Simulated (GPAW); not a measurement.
# Bands of VS₂ along high-symmetry lines

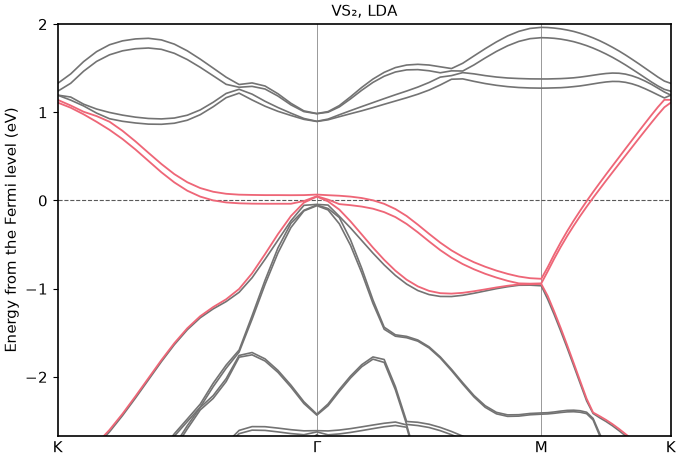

A single layer of VS₂ with a hexagonal cell, 2.9 Å from its lowest to its highest nuclei, a = 3.050 Å in the plane. These bands were taken from an LDA calculation with spin–orbit coupling by GPAW (a plane-wave cutoff of 420 eV and 18 × 18 × 1 k-points). Zero is the Fermi level.

There is no gap: three bands pass through the Fermi level on the path. The lowest of them runs from −2.96 eV at K to 0.04 eV at Γ. Another, higher up, runs from −0.94 eV between M and Γ (about 5 % of the way from M) to 1.11 eV at K.

Run time: 3.4 min on 4 MPI ranks of Arm Neoverse V1, shared host (GPAW, SCF and bands, LDA, spin-orbit, VS2, 3 atoms, k-mesh 18×18×1, cutoff 420 eV).
